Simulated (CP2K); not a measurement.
**C2H5Br (bromoethane): PM6**

Aim: the vertical ionisation energy of C2H5Br (bromoethane) at PM6, from 2 runs. 

The calculation is run with CP2K 2026.2.

7 further runs of the same task are left out: 2 that didn't finish, 5 set aside as unsound or not needed.

**Measured values to compare with.**

NIST CCCBDB quotes, for the gas: dipole moment 2.03 D.

The runs below are set against these values where they give the same quantity.

**1. The structure to begin with**

The species is C2H5Br (8 atoms), meant as a singlet with charge 0. SMILES: `CCBr`. The shape is that of a PBE0-D4/def2-TZVP optimisation.

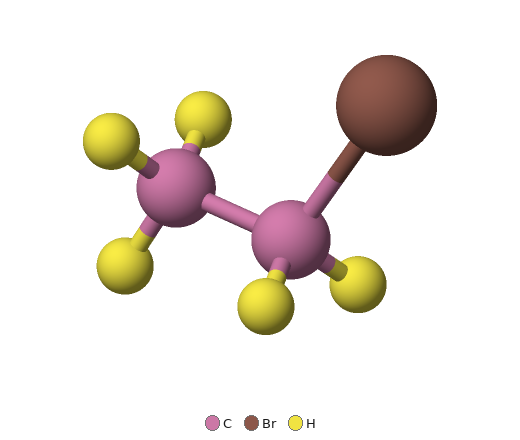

The structure, seen from a chosen angle (carbon pink, bromine brown, hydrogen yellow).

**2. A single-point energy at PM6**

The input, qs.inp:

```
&FORCE_EVAL
  METHOD QUICKSTEP
  &DFT
    CHARGE 0
    MULTIPLICITY 1
    ! Quickstep
    &QS
      METHOD PM6
      EPS_DEFAULT 1.0E-10
      &SE
        &COULOMB
          CUTOFF [angstrom] 50
          RC_RANGE [angstrom] 0
        &END COULOMB
        &EXCHANGE
          CUTOFF [angstrom] 50
          RC_RANGE [angstrom] 0
        &END EXCHANGE
      &END SE
    &END QS
    &POISSON
      PERIODIC NONE
      POISSON_SOLVER ANALYTIC
    &END POISSON
    &SCF
      SCF_GUESS ATOMIC
      EPS_SCF 1.0E-06
      MAX_SCF 80
      ADDED_MOS 8
      &DIAGONALIZATION
        ALGORITHM STANDARD
      &END DIAGONALIZATION
      &MIXING
        METHOD DIRECT_P_MIXING
        ALPHA 0.4
      &END MIXING
    &END SCF
    &PRINT
      &MOMENTS
        PERIODIC F
        REFERENCE COM
        MAX_MOMENT 1
      &END MOMENTS
      &MO ON
        ENERGIES T
        OCCUPATION_NUMBERS T
        NDIGITS 6
        &EACH
          QS_SCF 0
        &END EACH
        ADD_LAST NUMERIC
      &END MO
      &HIRSHFELD OFF
      &END HIRSHFELD
    &END PRINT
  &END DFT
  &SUBSYS
    &CELL
      ABC [angstrom] 13.4 12.7 12.2
      PERIODIC NONE
    &END CELL
    &COORD
      C     -0.429100     0.590100    -0.328800
      C      0.243000    -0.639200     0.222500
      Br     1.994500    -0.223400     0.972400
      H     -1.406200     0.316400    -0.739300
      H      0.162900     1.040400    -1.126700
      H     -0.582800     1.339300     0.449000
      H      0.428800    -1.390300    -0.542500
      H     -0.318900    -1.090600     1.037600
    &END COORD
    &TOPOLOGY
      &CENTER_COORDINATES
      &END CENTER_COORDINATES
    &END TOPOLOGY
  &END SUBSYS
&END FORCE_EVAL

&GLOBAL
  PROJECT_NAME qs
  RUN_TYPE ENERGY
  PRINT_LEVEL MEDIUM
&END GLOBAL
```

Run with:

```sh
$ OMP_NUM_THREADS=1 cp2k.psmp qs.inp > qs.out
```

Output:

```text
CP2K| version string:                                       CP2K version 2026.2
[...]
 GLOBAL| Method name                                                        CP2K
[...]
 GLOBAL| Run type                                                         ENERGY
[...]
                             - Atoms:                                          8
[...]
                             - Spherical basis functions:                     22
[...]
 Number of electrons:                                                         20
[...]
     1 P_Mix/Diag. 0.40E+00    0.0     0.72400875       -15.4310697152 -1.54E+01
[...]
    16 DIIS/Diag.  0.12E-06    0.0     0.00000027       -19.8966601008 -7.62E-12
  *** SCF run converged in    16 steps ***
  Core-core repulsion energy [eV]:                            974.32957817310364
  Core Hamiltonian energy [eV]:                              -847.11725047244556
  Two-electron integral energy [eV]:                        -1337.25596633356349
  Electronic energy [eV]:                                   -1515.74523363922731
  Total energy [eV]:                                         -541.41565546612367
  Atomic reference energy [eV]:                               540.87617732852880
  Heat of formation [kcal/mol]:                               -12.44066238194159
[...]
 SE_DIPOLE| Moment [Debye]          1.76561892       0.20570695       0.79650662
 SE_DIPOLE| Derivative [a.u.]       0.00000000       0.00000000       0.00000000
 ENERGY| Total FORCE_EVAL ( QS ) energy [hartree]            -19.896660100793635
[...]
```

Wall time 0.26 s (1 thread of Arm Neoverse V1, shared host).

**3. The doublet cation, same level**

The input, molecule.inp:

```
&GLOBAL
   PROJECT_NAME molecule
   RUN_TYPE ENERGY
   PRINT_LEVEL MEDIUM
&END GLOBAL

&FORCE_EVAL
   METHOD QS
   &DFT
      CHARGE 1
      MULTIPLICITY 2
      UKS T
      ! Quickstep
      &QS
         METHOD PM6
         EPS_DEFAULT 1.0E-10
         &SE
            &COULOMB
               CUTOFF [angstrom] 50
               RC_RANGE [angstrom] 0
            &END COULOMB
            &EXCHANGE
               CUTOFF [angstrom] 50
               RC_RANGE [angstrom] 0
            &END EXCHANGE
         &END SE
      &END QS
      &POISSON
         PERIODIC NONE
         POISSON_SOLVER ANALYTIC
      &END POISSON
      &SCF
         SCF_GUESS ATOMIC
         EPS_SCF 1.0E-06
         MAX_SCF 80
         ADDED_MOS 8
         &DIAGONALIZATION
            ALGORITHM STANDARD
         &END DIAGONALIZATION
         &MIXING
            METHOD DIRECT_P_MIXING
            ALPHA 0.4
         &END MIXING
      &END SCF
      &PRINT
         &MOMENTS
            PERIODIC F
            REFERENCE COM
            MAX_MOMENT 1
         &END MOMENTS
         &MO ON
            ENERGIES T
            OCCUPATION_NUMBERS T
            NDIGITS 6
            &EACH
               QS_SCF 0
            &END EACH
            ADD_LAST NUMERIC
         &END MO
         &HIRSHFELD OFF
         &END HIRSHFELD
      &END PRINT
   &END DFT
   ! structure
   &SUBSYS
      ! box in angstrom
      &CELL
         ABC [angstrom] 13.4 12.7 12.2
         PERIODIC NONE
      &END CELL
      &COORD
         C     -0.429100     0.590100    -0.328800
         C      0.243000    -0.639200     0.222500
         Br     1.994500    -0.223400     0.972400
         H     -1.406200     0.316400    -0.739300
         H      0.162900     1.040400    -1.126700
         H     -0.582800     1.339300     0.449000
         H      0.428800    -1.390300    -0.542500
         H     -0.318900    -1.090600     1.037600
      &END COORD
      &TOPOLOGY
         &CENTER_COORDINATES
         &END CENTER_COORDINATES
      &END TOPOLOGY
   &END SUBSYS
&END FORCE_EVAL
```

Run with:

```sh
$ OMP_NUM_THREADS=1 cp2k.psmp molecule.inp > molecule.out
```

Output:

```text
CP2K| version string:                                       CP2K version 2026.2
[...]
 GLOBAL| Method name                                                        CP2K
[...]
 GLOBAL| Run type                                                         ENERGY
[...]
                             - Atoms:                                          8
[...]
                             - Spherical basis functions:                     22
[...]
 Number of electrons:                                                         10
[...]
     1 P_Mix/Diag. 0.40E+00    0.0     0.34215452       -16.0071936201 -1.60E+01
[...]
    24 DIIS/Diag.  0.31E-06    0.0     0.00000099       -19.5236148170 -3.43E-12
  *** SCF run converged in    24 steps ***
  Core-core repulsion energy [eV]:                            974.32957817310364
  Core Hamiltonian energy [eV]:                              -806.04590342919357
  Two-electron integral energy [eV]:                        -1399.09650359213151
  Electronic energy [eV]:                                   -1505.59415522525933
  Total energy [eV]:                                         -531.26457705215569
  Atomic reference energy [eV]:                               540.87617732852880
  Heat of formation [kcal/mol]:                               221.64878547558942
[...]
 SE_DIPOLE| Moment [Debye]          1.57550603       0.74157109       0.60491368
 SE_DIPOLE| Derivative [a.u.]       0.00000000       0.00000000       0.00000000
 ENERGY| Total FORCE_EVAL ( QS ) energy [hartree]            -19.523614816971282
[...]
```

Wall time 0.3 s (1 thread of Arm Neoverse V1, shared host).

**4. Outcome**

At PM6:

```
                                          quantity           value
                      singlet C2H5Br: total energy    -19.89666 Eh
                     singlet C2H5Br: dipole moment          1.95 D
                       singlet C2H5Br: HOMO energy       -10.47 eV
                       singlet C2H5Br: LUMO energy         0.03 eV
                     singlet C2H5Br: HOMO–LUMO gap        10.50 eV
                 singlet C2H5Br: heat of formation  -12.4 kcal/mol
                      doublet cation: total energy    -19.52361 Eh
doublet cation: HOMO energy (highest over α and β)       -17.24 eV
 doublet cation: LUMO energy (lowest over α and β)        -9.79 eV
                 doublet cation: heat of formation  221.6 kcal/mol
vertical ionisation energy (to the doublet cation)       10.151 eV
```

In words: The vertical ionisation energy comes to 10.15 eV (234 kcal/mol). Experiment gives 2.03 D for the dipole moment (NIST CCCBDB), so the computed value is 0.08 D (4 %) too low.
